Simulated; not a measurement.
# C3H4O: a spread of methods and bases, part 2 of 2

Gaussian basis; the settings change from run to run. Earlier steps stand in the parts before.

**7. PBEsol/def2-TZVPP**

This run has finite nuclei, the search for lower states set to off.

Input file in.yaml:

```yaml
crystal:
  periodic: [false, false, false]
  atoms:
    - {symbol: O, position_ang: [-0.597232, 0.916669, -1.111896]}
    - {symbol: C, position_ang: [-0.057864, 0.464204, 0.105422]}
    - {symbol: C, position_ang: [1.028656, -0.519529, 0.034465]}
    - {symbol: C, position_ang: [-0.111219, -0.974718, 0.451299]}
    - {symbol: H, position_ang: [-1.441544, 1.337202, -0.929781]}
    - {symbol: H, position_ang: [-0.069802, 1.234911, 0.878696]}
    - {symbol: H, position_ang: [2.052251, -0.702660, -0.248530]}
    - {symbol: H, position_ang: [-0.711146, -1.813278, 0.764625]}
basis:
  gaussian: {orbitals: def2-TZVPP, nuclear_model: gaussian}
hamiltonian: {xc: {name: PBEsol}}
scf: {lower_state_search: off}
```

The run is started by

```
$ dft run in.yaml --threads 2 --pin off --events-out ev --progress --plain --max-ram 4352MiB
```

What it wrote:

```text
Functional definition: PBEsol
  name "PBEsol"
  cite "Perdew et al., Phys. Rev. Lett. 100, 136406 (2008) doi:10.1103/PhysRevLett.100.136406"
  cite "Perdew, Burke & Ernzerhof, Phys. Rev. Lett. 77, 3865 (1996) doi:10.1103/PhysRevLett.77.3865"
  parent pbesol
  exchange = pbesol_x
  correlation = pbesol_c
these checks for a lower state are left out or cut short: stability, starts, cluster_reference, orbital_swaps, neighbouring_geometries, increment
927 factors; their error is unknown
mean field evaluation 1: about -5185.4134 eV, gradient 6.9e1 eV
mean field evaluation 2: about -5166.0108 eV, gradient 1.2e2 eV
mean field evaluation 4: about -5195.5331 eV, gradient 1.1e1 eV
mean field evaluation 8: about -5195.7778 eV, gradient 2.8e-1 eV
mean field evaluation 16: about -5195.7565 eV, gradient 4.1e-4 eV
mean field -5195.75651454 eV, -190.9405300991 hartree, gradient 3.7e-6 eV, S^2 0.000000; 0 other end points of the search recorded, 0 dependent functions left out
reference -5195.75655037 eV, -190.9405314156 hartree; 15, 15 occupied and 165, 165 virtual orbitals, 927 factors
Total energy: -5195.75655037 eV, -190.9405314156 hartree
Checks for a lower state left out: stability, starts, cluster_reference, orbital_swaps, neighbouring_geometries, increment
```

Run time: 1.1 s. Hardware: 2 threads of Intel Xeon Platinum 8375C at 2.90GHz, shared host.

**8. r2SCAN50/aug-cc-pVDZ**

Edit in.yaml of step 7 so:

```diff
@@ -12,4 +12,3 @@
 basis:
-  gaussian: {orbitals: def2-TZVPP, nuclear_model: gaussian}
-hamiltonian: {xc: {name: PBEsol}}
-scf: {lower_state_search: off}
+  gaussian: {orbitals: aug-cc-pVDZ}
+hamiltonian: {xc: {name: r2SCAN50}}
```

The command is unchanged.

What it wrote:

```text
Functional definition: r2SCAN50
  name "r2SCAN50"
  cite "Bursch, Neugebauer, Ehlert & Grimme, J. Chem. Phys. 156, 134105 (2022) doi:10.1063/5.0086040"
  cite "Furness, Kaplan, Ning, Perdew & Sun, J. Phys. Chem. Lett. 11, 8208 (2020) doi:10.1021/acs.jpclett.0c02405"
  cite "Furness, Kaplan, Ning, Perdew & Sun, J. Phys. Chem. Lett. 11, 9248 (2020) doi:10.1021/acs.jpclett.0c03077"
  parent r2scan
  parameter a = 0.5
  parameter k0 = 0.174
  parameter k1 = 0.065
  parameter a1 = 4.9479
  exchange = (1 - a)*r2scan_x(k0 = k0, k1 = k1, a1 = a1) + a*exact_x
  correlation = r2scan_c
1222 factors; their error is unknown
mean field evaluation 1: about -5211.7509 eV, gradient 4.8e1 eV
mean field evaluation 2: about -5213.0701 eV, gradient 4.3e1 eV
mean field evaluation 4: about -5216.7818 eV, gradient 2.0e0 eV
mean field evaluation 8: about -5216.7943 eV, gradient 1.3e-1 eV
mean field evaluation 16: about -5216.8412 eV, gradient 1.4e-4 eV
mean field -5216.84115114 eV, -191.7153762024 hartree, gradient 2.8e-5 eV, S^2 0.000000; 0 other end points of the search recorded, 0 dependent functions left out
reference -5216.84116815 eV, -191.7153768274 hartree; 15, 15 occupied and 113, 113 virtual orbitals, 1222 factors
Total energy: -5216.84116815 eV, -191.7153768274 hartree
```

Wall time 2.5 s (2 threads of Intel Xeon Platinum 8375C at 2.90GHz, shared host).

**9. BHLYP/aug-cc-pVTZ**

Options: unrestricted orbitals, atoms shaken by 0.08 Å, a point charge of 1.00 e beside it, the search for lower states set to off.

Input file in.yaml:

```yaml
crystal:
  periodic: [false, false, false]
  atoms:
    - {symbol: O, position_ang: [-0.616690, 0.892583, -1.089674]}
    - {symbol: C, position_ang: [-0.117873, 0.350090, 0.061698]}
    - {symbol: C, position_ang: [0.869227, -0.458651, 0.127686]}
    - {symbol: C, position_ang: [-0.122100, -0.971964, 0.574463]}
    - {symbol: H, position_ang: [-1.527474, 1.296502, -0.895500]}
    - {symbol: H, position_ang: [-0.067960, 1.036542, 0.940938]}
    - {symbol: H, position_ang: [1.956992, -0.761538, -0.330935]}
    - {symbol: H, position_ang: [-0.800108, -1.825803, 0.749673]}
basis:
  gaussian: {orbitals: aug-cc-pVTZ, point_charges: [{charge: 1.00, position_ang: [5.282, -0.956, -0.751]}]}
magnetization: {spin_polarized: true, initial_magnetization: 0}
hamiltonian: {xc: {name: BHLYP}}
scf: {lower_state_search: off}
output: {forces: true}
```

Launched as before.

What it wrote:

```text
Functional definition: BHLYP
  name "BHLYP"
  cite "Becke, J. Chem. Phys. 98, 1372 (1993) doi:10.1063/1.464304"
  cite "Becke, Phys. Rev. A 38, 3098 (1988) doi:10.1103/PhysRevA.38.3098"
  cite "Lee, Yang & Parr, Phys. Rev. B 37, 785 (1988) doi:10.1103/PhysRevB.37.785"
  parameter a = 0.5
  exchange = (1 - a)*b88_x + a*exact_x
  correlation = lyp_c
these checks for a lower state are left out or cut short: stability, starts, cluster_reference, orbital_swaps, neighbouring_geometries, increment
1168 factors; their error is unknown
mean field evaluation 1: about -5209.2132 eV, gradient 4.4e1 eV
mean field evaluation 2: about -5208.0415 eV, gradient 4.6e1 eV
mean field evaluation 4: about -5217.2517 eV, gradient 2.4e0 eV
mean field evaluation 8: about -5217.2736 eV, gradient 2.2e-2 eV
mean field evaluation 16: about -5217.2740 eV, gradient 5.6e-3 eV
mean field -5217.27401622 eV, -191.7312837008 hartree, gradient 2.8e-6 eV, S^2 0.000000; 0 other end points of the search recorded, 0 dependent functions left out
the calculation of the forces begins
reference -5217.27421292 eV, -191.7312909293 hartree; 15, 15 occupied and 261, 261 virtual orbitals, 1168 factors
Total energy: -5217.27421292 eV, -191.7312909293 hartree
Atom 0 at    -0.616690     0.892583    -1.089674 Å, force    -2.923507     0.637154    -0.090006 eV/Å
Atom 1 at    -0.117873     0.350090     0.061698 Å, force    -5.238793     9.362109     3.006488 eV/Å
Atom 2 at     0.869227    -0.458651     0.127686 Å, force    15.342875    -5.300242    -4.316738 eV/Å
Atom 3 at    -0.122100    -0.971964     0.574463 Å, force    -7.076283    -6.558280     1.686675 eV/Å
Atom 4 at    -1.527474     1.296502    -0.895500 Å, force     2.566607    -1.118558    -0.607793 eV/Å
Atom 5 at    -0.067960     1.036542     0.940938 Å, force    -0.963699     0.889426    -1.336837 eV/Å
Atom 6 at     1.956992    -0.761538    -0.330935 Å, force    -2.747353     1.103682     1.410884 eV/Å
Atom 7 at    -0.800108    -1.825803     0.749673 Å, force     1.112155     0.961825     0.243561 eV/Å
Dipole moment:    -0.478361    -0.076366     0.279476 e Å
Checks for a lower state left out: stability, starts, cluster_reference, orbital_swaps, neighbouring_geometries, increment
```

Wall time 7.5 s (2 threads of Intel Xeon Platinum 8375C at 2.90GHz, shared host); peak memory 0.81 GiB.

Largest force 16.797 eV/Å, dipole 2.69 D, ⟨S²⟩ 0.000.

**10. B3LYP/def2-SVP**

Set apart from the defaults: density fitting with def2-universal-jkfit, D4 dispersion.

Input file in.yaml:

```yaml
crystal:
  periodic: [false, false, false]
  atoms:
    - {symbol: O, position_ang: [-0.597232, 0.916669, -1.111896]}
    - {symbol: C, position_ang: [-0.057864, 0.464204, 0.105422]}
    - {symbol: C, position_ang: [1.028656, -0.519529, 0.034465]}
    - {symbol: C, position_ang: [-0.111219, -0.974718, 0.451299]}
    - {symbol: H, position_ang: [-1.441544, 1.337202, -0.929781]}
    - {symbol: H, position_ang: [-0.069802, 1.234911, 0.878696]}
    - {symbol: H, position_ang: [2.052251, -0.702660, -0.248530]}
    - {symbol: H, position_ang: [-0.711146, -1.813278, 0.764625]}
basis:
  gaussian: {orbitals: def2-SVP, fitting: {mean_field: def2-universal-jkfit}}
hamiltonian: {xc: {name: B3LYP}, dispersion: d4}
output: {forces: true}
```

The command is unchanged.

What it wrote:

```text
Functional definition: B3LYP
  name "B3LYP"
  cite "Stephens, Devlin, Chabalowski & Frisch, J. Phys. Chem. 98, 11623 (1994) doi:10.1021/j100096a001"
  cite "Becke, Phys. Rev. A 38, 3098 (1988) doi:10.1103/PhysRevA.38.3098"
  cite "Lee, Yang & Parr, Phys. Rev. B 37, 785 (1988) doi:10.1103/PhysRevB.37.785"
  cite "Vosko, Wilk & Nusair, Can. J. Phys. 58, 1200 (1980) doi:10.1139/p80-159"
  parameter a0 = 0.2
  parameter ax = 0.72
  parameter ac = 0.81
  exchange = (1 - a0 - ax)*slater_x + ax*b88_x + a0*exact_x
  correlation = (1 - ac)*vwn_rpa_c + ac*lyp_c
374 factors; integrals over basis functions are off by at most 2.2e-1 eV
mean field evaluation 1: about -5210.4776 eV, gradient 5.1e1 eV
mean field evaluation 2: about -5207.9783 eV, gradient 6.4e1 eV
mean field evaluation 4: about -5216.3876 eV, gradient 2.6e0 eV
mean field evaluation 8: about -5216.4030 eV, gradient 4.3e-2 eV
mean field -5216.40299477 eV, -191.6992742528 hartree, gradient 6.0e-5 eV, S^2 0.000000; 0 other end points of the search recorded, 0 dependent functions left out
the calculation of the forces begins
reference -5216.40317978 eV, -191.6992810520 hartree; 15, 15 occupied and 61, 61 virtual orbitals, 374 factors
Total energy: -5216.58874672 eV, -191.7061005112 hartree
Atom 0 at    -0.597232     0.916669    -1.111896 Å, force     0.209146    -0.064671    -0.140243 eV/Å
Atom 1 at    -0.057864     0.464204     0.105422 Å, force    -0.233406     0.232719    -0.374003 eV/Å
Atom 2 at     1.028656    -0.519529     0.034465 Å, force     0.473101     0.051465    -0.095247 eV/Å
Atom 3 at    -0.111219    -0.974718     0.451299 Å, force    -0.356304    -0.279628     0.212057 eV/Å
Atom 4 at    -1.441544     1.337202    -0.929781 Å, force    -0.239729     0.123619     0.070783 eV/Å
Atom 5 at    -0.069802     1.234911     0.878696 Å, force    -0.001501     0.293289     0.320502 eV/Å
Atom 6 at     2.052251    -0.702660    -0.248530 Å, force     0.375163    -0.056004    -0.109116 eV/Å
Atom 7 at    -0.711146    -1.813278     0.764625 Å, force    -0.226468    -0.300789     0.115267 eV/Å
Dipole moment:    -0.134834    -0.040355     0.261416 e Å
```

Run time: 0.75 s. Hardware: 2 threads of Intel Xeon Platinum 8375C at 2.90GHz, shared host.

Largest force 0.500 eV/Å, dipole 1.43 D.

**11. All runs side by side**

```csv
level,charge,multiplicity,geometry,functions,energy (eV),time
BLYP/def2-SVP,0,1,relaxed,76,-5214.729,1.2 s
PBE/aug-pcseg-2,0,1,scaled,276,-5208.759,3.7 s
r2SCAN50/def2-SVP,0,1,shaken,76,-5178.493,6 s
RPBE/aug-cc-pVTZ,0,3,relaxed,276,-5218.687,40 s
PBE0-DH/cc-pVDZ,0,1,relaxed,76,-5214.122,3.9 s
PBEsol/def2-TZVPP,0,1,relaxed,180,-5195.757,1.1 s
r2SCAN50/aug-cc-pVDZ,0,1,relaxed,128,-5216.841,2.5 s
BHLYP/aug-cc-pVTZ,0,1,"shaken, point charge",276,-5217.274,7.5 s
B3LYP/def2-SVP,0,1,relaxed,76,-5216.589,0.75 s
```

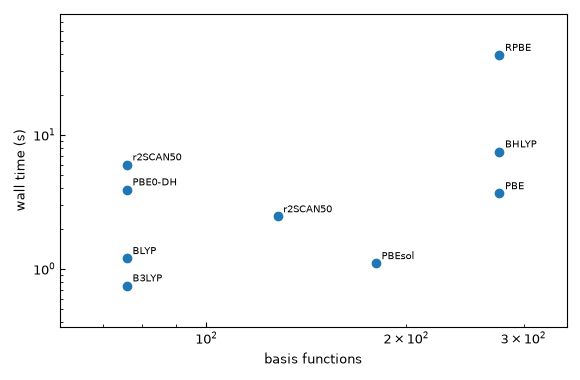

Wall time against the number of basis functions (shared host).

**12. Outcome**

This closing draws on all 2 parts.

| quantity | value |
| --- | --- |
| runs | 9 |
| quickest | B3LYP/def2-SVP, 0.75 s |
| slowest | RPBE/aug-cc-pVTZ, 40 s |
| spread of total energies, same state and geometry | 21.1 eV |
| dipole, same state and geometry | 1.33 to 1.45 D |

In words: RPBE/aug-cc-pVTZ took 53 times as long as B3LYP/def2-SVP. The jobs differ in tasks and options as well as level. The totals spread over 21 eV; they can't be compared across methods or bases. At the PBE0-D4/def2-TZVP geometry and in the same state, runs without warnings or point charges leave forces up to 1.14 eV/Å (BLYP/def2-SVP), against 158.4 eV/Å where the atoms were moved. At that geometry and state the dipole changes by 9 % between the lowest and highest value.
